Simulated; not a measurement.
# The crystal structure of Te

Te (space group R3̄m, No. 166), with a = 4.475 Å and c = 5.324 Å. The picture shows the structure after relaxing cell and atoms with LDA.

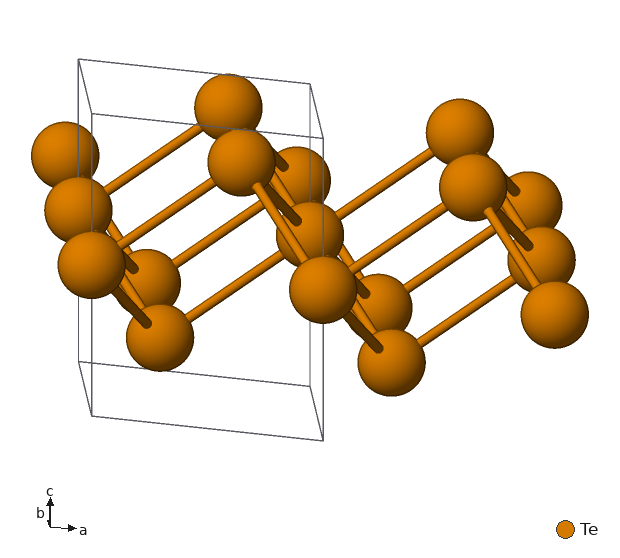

The frame is the conventional cell.

Each Te has six Te neighbours, 3.13 Å away, at the corners of an octahedron. The bonds link all atoms into one three-dimensional net.

With 3 formula units in a cell of 92.3 Å³ the density is 6.88 g/cm³. This is not the usual form of Te, which has the space group P3₁21.

Cost of the run (cell relaxation, LDA, Te, 1 atom, k-mesh 12×12×12, cutoff 420 eV): 13 s of wall time on 4 threads of Arm Neoverse N1, shared host.
